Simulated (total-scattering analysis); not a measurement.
# Amorphous Al₇₈Mg₂₂: neutron diffraction with two isotopes of Mg

400 atoms of amorphous Al₇₈Mg₂₂ at 300 K were simulated by classical molecular dynamics, MEAM Al-Si-Mg-Cu-Fe potential (Jelinek et al., Phys. Rev. B 85, 245102 (2012)). The density is 2.18 g/cm³. All curves are averages over 8.0 ps. How it was made: 400 atoms placed at random at 2.16 g/cm³, melted at 1260 K for 8 ps, cooled at 200 K/ps. So fast a quench leaves no time for crystals. F(Q) was worked out twice from the same atoms, with all Mg as ²⁴Mg and as ²⁵Mg.

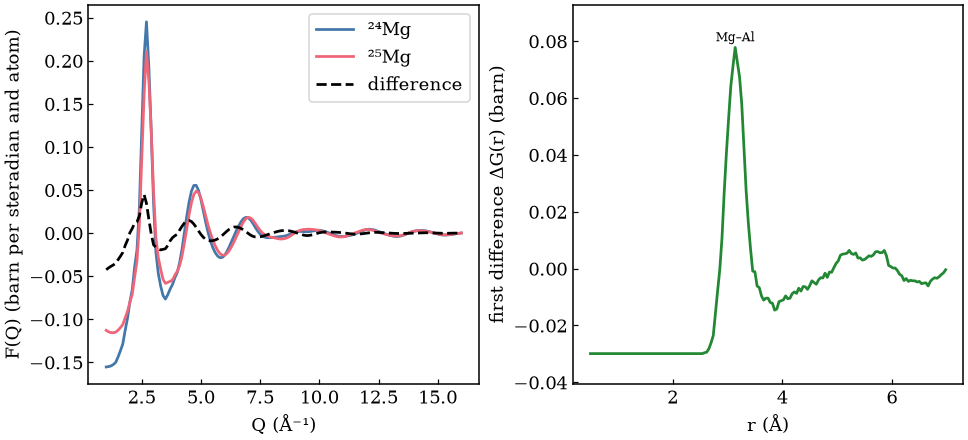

²⁴Mg scatters neutrons with a length of 5.49 fm, ²⁵Mg with 3.62 fm. All other atoms scatter as before, so in the difference of the two F(Q) every pair without Mg cancels. What is left weighs Mg–Al with 73 % and Mg–Mg with 27 %. The right panel shows the same difference by distance, taken straight from the pair functions: a peak at 3.14 Å for Mg–Al.

Measured cost: 70 s on 1 thread of Arm Neoverse V2, shared host (LAMMPS, dynamics of 27345 steps in all, Mg87Al313, 400 atoms).
